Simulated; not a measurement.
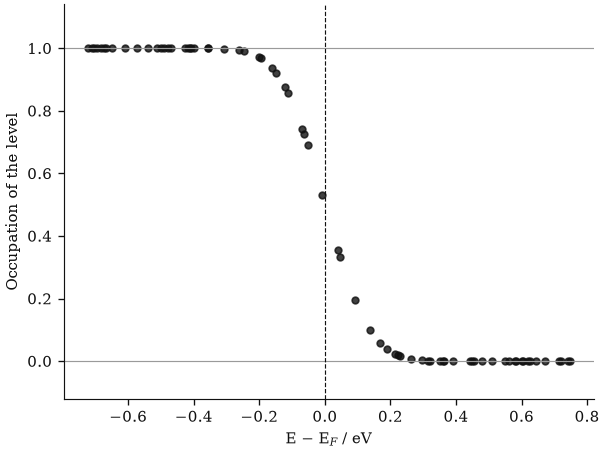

Occupations of the one-electron levels of the k mesh against their energy, from a run on Bi₂Pd, space group C2/m (No. 12), 6 atoms in the cell, with the program.

Question: Name the smearing function and its width.

Answer: Gaussian smearing with a width of 0.15 eV. The occupations stay between 0 and 1 and die off fast, as an error function; the slope at the Fermi level is 1/(√π × width).

Run time: the run behind this (6 atoms in its input) took 13 s of wall time on one thread of Intel Xeon Platinum 8375C (Ice Lake). The host was shared, so the time is rough. The program was a development build.
